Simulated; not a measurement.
# Li interstitial in CaF₂: how the atoms around it move

A Li interstitial in CaF₂, a crystal with space group Fm3̄m: neutral, in a supercell of 82 atoms whose total spin moment was set to 1 μB. The atoms were relaxed with PBEsol.

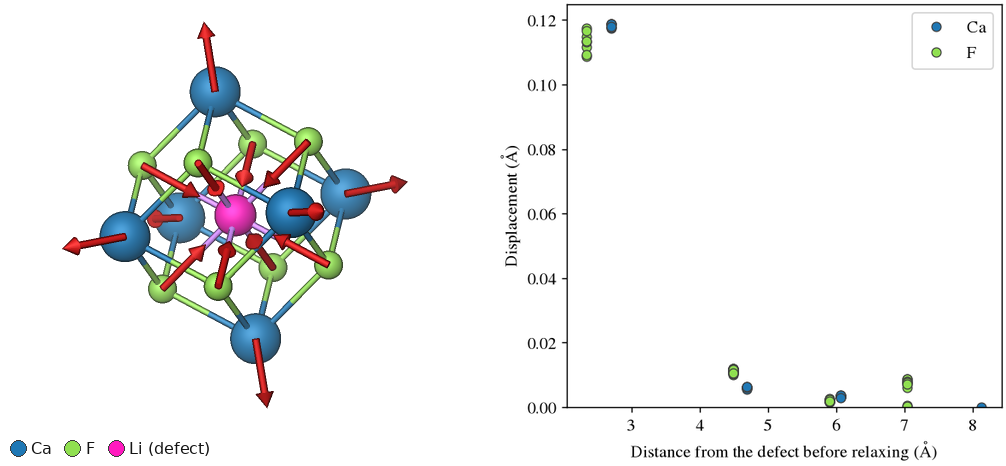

Left: the surroundings of the defect before relaxing, with arrows 13 times as long as the displacements. Right: how far each other atom moves.

The nearest neighbours of the Li atom are eight F. Their distance from it shrinks from 2.35 to 2.23 Å on average. The largest displacement of another atom is 0.12 Å; beyond 5.7 Å, half the shortest distance between a defect and its periodic image, no atom moves by more than 0.01 Å.

Cost of the run (relaxation of atoms, PBEsol, spin-polarised, LiCa27F54, 82 atoms, k-mesh 1×1×1, cutoff 420 eV): 4.8 min of wall time on 4 threads of Arm Neoverse V1, shared host.
